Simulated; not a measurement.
# Run report: C, single-point calculation

The run: single-point calculation of C (R-3m, 4 atoms in the cell). Method and program: DFT LDA, scalar-relativistic, plane waves, PAW, no spin polarisation.

The structure derives from a Materials Project entry.

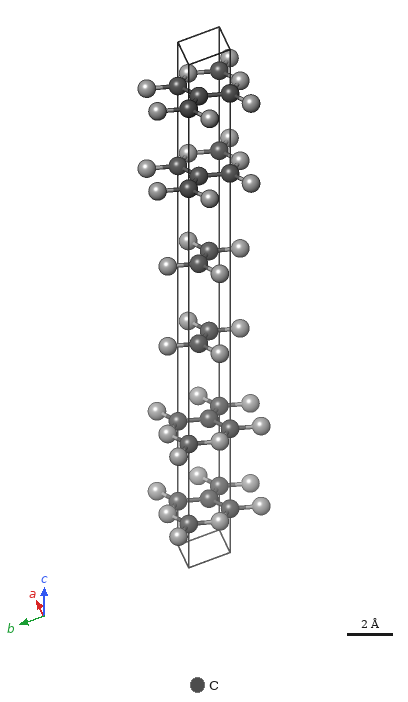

Fig. 1: The input geometry (ball-and-stick view of the cell 3 times as large as that of the calculation, set on its symmetry axes, seen at an oblique angle; neighbours outside the cell are drawn fainter). Near neighbours in the crystal (not all of them lie inside the picture): C has 3 C at 1.42 Å.

The input
```yaml
crystal:
  lattice:
    - [1.2331880975, 0.7119814801, 8.2826151019]
    - [-1.2331880975, 0.7119814801, 8.2826151019]
    - [0.0, -1.4239629602, 8.2826151019]
  atoms:
    - { symbol: C, position: [0.91282692, 0.91282692, 0.91282692] }
    - { symbol: C, position: [0.24614994, 0.24614994, 0.24614994] }
    - { symbol: C, position: [0.75385006, 0.75385006, 0.75385006] }
    - { symbol: C, position: [0.08717308, 0.08717308, 0.08717308] }
basis:
  ecutwfc: 420
kpoints:
  mp_grid: { grid: [9, 9, 9] }
hamiltonian:
  xc: lda
scf:
  occupations: { method: gaussian, width: 0.1 }
output:
  forces: true
  stress: true
  eigenvalues: true
```

Machine: 2 threads of AMD EPYC (Zen 5), 128 GiB of memory available, shared host.

Launched with:
```bash
dft run input.yaml --threads 2 --pin off --max-ram 5120MiB --backend cpu --events-out ev --progress --plain --runs-dir out
```

Log
```
basis.fft_grid_basis auto: the FFT boxes are laid along the combinations [[1, 0, -1], [0, 1, -1], [0, 0, 1]] of the cell's own vectors, 2.466, 2.466 and 8.404 Å long. The dense box has 18×18×60 points. Along the cell's own vectors, as sized, it would have 60×60×60, 11.11 times as many. Of the 12 symmetry operations that the crystal satisfies within crystal.symmetry.tolerance (time reversal apart; of a slab, those that keep its plane) the dense box along the cell's own vectors carries 12, and the one as laid loses 8 of those. basis.fft_grid_basis: typed keeps the cell's own vectors: state it where this run's energies or levels are differenced outside the engine with another run's, or held beside a run that keeps those vectors.
Engine: dft, x86_64-unknown-linux-gnu
Pseudopotentials: kind: paw
Pseudopotential: C, paw, valence charge 4, recommended cutoff 420 eV (normal), C.paw
Functional definition: SPW92
  exchange = slater_x
  correlation = pw_c
Crystal: 4 atoms, lattice volume = 43.633 Å³
Basis set: ecut = 420 eV, 819 PW (Γ), FFT grids on a1−a3, a2−a3, a3
Bands: 12, of which v1, the nominal top of the filled ones, is band 8 counted from 1 (7 counted from 0)
Symmetry: 12 space group operations
Space group: R-3m (ITA 166), of the structure as read, at distance tolerance 3.5e-5 Å
k-points: 85 of 729
Non-local potential: C, projectors of the file, l = 0: 2, l = 1: 2, l = 2: 1
PAW form: soft (Blöchl's): semilocal exchange-correlation on the pseudo side does not see the compensation charge
PAW frozen core: C, regenerated for the run's functional, and the local potential with it (the file was generated under x = pbe(κ = 0.804, μ = 0.2195149727645171), c = pbe(β = 0.06672455060314922))
PAW one-centre angular grid: C, 110 points (default); XC on 64 Gauss nodes
Initial density: superposition of atomic densities (neutral atoms: chi_scale 0, normalization atom), corrected by the library's trained network
Initial wavefunctions: pseudopotential atomic-orbital guess
Functional: x = slater, c = lda
SCF iter   1: F=—  HF=-971.832796 eV  |F-HF|=—  |Δ(HF+E_count)|=         —  Δρ=6.42e-3  dr2=7.50e-3  ethr=1.77e-3  ⟨swp⟩=5.2  Hψ=5702  notcnv=0
preconditioner: auto → LDOS  [insulator: Δε(μ)=0.189 eV  Ē_g=15.157 eV  σ=0.100 eV  W_gap=0.82  n_scr=6 (ndim 8)  ℏωp=22.5 eV  f_vac=0.206  D(μ)=0.28/eV (n_scr^D=2)  ε∞_Penn≈3.2  β→1.0]
SCF iter   2: F=—  HF=-971.831112 eV  |F-HF|=—  |Δ(HF+E_count)|=   1.68e-3  Δρ=1.23e-3  dr2=9.16e-4  ethr=4.69e-5  ⟨swp⟩=2.4  Hψ=2290  notcnv=0
SCF iter   3: F=—  HF=-971.830765 eV  |F-HF|=—  |Δ(HF+E_count)|=   3.48e-4  Δρ=3.14e-4  dr2=1.25e-4  ethr=5.73e-6  ⟨swp⟩=2.0  Hψ=1641  notcnv=0
SCF iter   4: F=—  HF=-971.830731 eV  |F-HF|=—  |Δ(HF+E_count)|=   3.36e-5  Δρ=9.45e-5  dr2=9.06e-6  ethr=7.84e-7  ⟨swp⟩=2.0  Hψ=1440  notcnv=0
SCF iter   5: F=—  HF=-971.830728 eV  |F-HF|=—  |Δ(HF+E_count)|=   2.84e-6  Δρ=2.03e-5  dr2=3.23e-7  ethr=5.66e-8  ⟨swp⟩=2.7  Hψ=1460  notcnv=0
SCF iter   6: F=-971.830728 eV  HF=-971.830728 eV  |F-HF|=4.00e-9  |Δ(HF+E_count)|=   7.68e-8  Δρ=2.81e-6  dr2=5.23e-9  ethr=6.25e-10  ⟨swp⟩=6.2  Hψ=4873  notcnv=0
SCF 1 converged in 6 iterations: F = -971.830728 eV  dr2 = 5.23e-9
  greatest PAW one-centre occupation: 0.665 electrons in one spin orbital (limit 2), on the C atom at site 3 (counted from 0), in its partial waves of l = 0
SCF converged after 6 iterations
Free energy (F): -971.830728 eV
Harris-Foulkes:  -971.830728 eV  (|F-HF|=4.00e-9)
Internal energy: -971.829363 eV  (E = F + TS)
E sigma→0 (E₀):  -971.830046 eV
Entropy (-TS):   -0.001365 eV (-0.341 meV/atom)
Fermi energy:    4.577106 eV
--- Per-component energies (eV) ---
  E_band       = -71.695881
  E_kinetic    = 362.811302
  E_local      = -877.217601  (includes V_loc(G=0)·N_el)
  E_nonlocal   = 113.456017
  E_hartree    = 297.777107
  E_xc         = -189.590949
  E_vxc        = -235.682663  (∫ρ·V_xc dr)
  E_paw        = -367.512020  (= ΣΔE_a)
  E_vpaw       = -30.617129  (= ΣTr[D̂ρ^β])
  E_aug_tail   = 0.000035  (compensation charges beyond the density's cutoff)
  E_ewald      = -311.804584
  E_core_change = 0.251330  (= ΣΔE_core)
  E_smearing   = -0.001365  (= −TS)
  E_closure    = -0.000000  (closes the sum)
  Σ components = -971.830728   (vs F -971.830728, Δ=0.00e0)
--- Forces (eV/Å), atoms counted from 1 ---
  atom   1  C     -0.00000000    -0.00000000    -0.01304768
  atom   2  C      0.00000000     0.00000000    -0.00626378
  atom   3  C      0.00000000    -0.00000000     0.00626378
  atom   4  C      0.00000000     0.00000000     0.01304768
  max |Σ_I F_I| component: 0.00e0 eV/Å
--- Stress (GPa, compression-positive) ---
       -8.631053      -0.000000       0.000000
       -0.000000      -8.631053       0.000000
        0.000000       0.000000      -1.092745
  P = ⅓ Tr σ = -6.1183 GPa (-61.183 kbar)
--- Band table (eV; the first three rows and the last of 85) ---
  k-point 0: bands = ["-14.7430", "-14.6855", "-3.3794", "-2.7291", "1.5452", "1.5452", "1.5490", "1.5490", "7.3711", "10.9705", "12.8479", "12.8479"]
  k-point 1: bands = ["-14.4530", "-14.3971", "-3.0244", "-2.3875", "0.4539", "0.4591", "0.9732", "0.9770", "7.7579", "11.2900", "12.9253", "12.9331"]
  k-point 2: bands = ["-13.5887", "-13.5374", "-2.0521", "-2.0421", "-1.9768", "-1.3813", "-0.1805", "-0.1772", "8.9170", "12.0397", "12.5583", "12.6583"]
  k-point 84: bands = ["-14.4372", "-14.4132", "-2.8169", "-2.6263", "0.4535", "0.4600", "0.9727", "0.9768", "8.9322", "9.3511", "12.9278", "12.9474"]
```

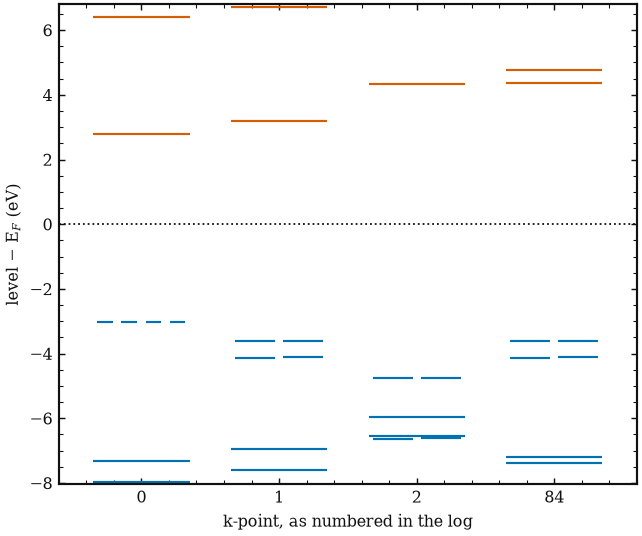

Fig. 2: Kohn–Sham levels near the Fermi level (dotted) at the few k-points that the log prints; levels within 0.02 eV of each other stand side by side. Among these points the highest filled and lowest empty levels are 5.82 eV apart; the gap on the full mesh, 0.19 eV, has an edge at a point that isn't printed.

Summary

- outcome: converged
- space group (tolerance 0.01 Å): R-3m (166)
- electrons treated: 16
- free energy: −971.8307 eV
- Fermi energy: 4.577 eV
- gap on the k-point mesh: 0.19 eV
- pressure: −6.12 GPa
- largest force (length of the vector): 0.013 eV/Å
- wall time: 0.57 s (CPU time 0.93 s)
- peak memory: 0.35 GiB
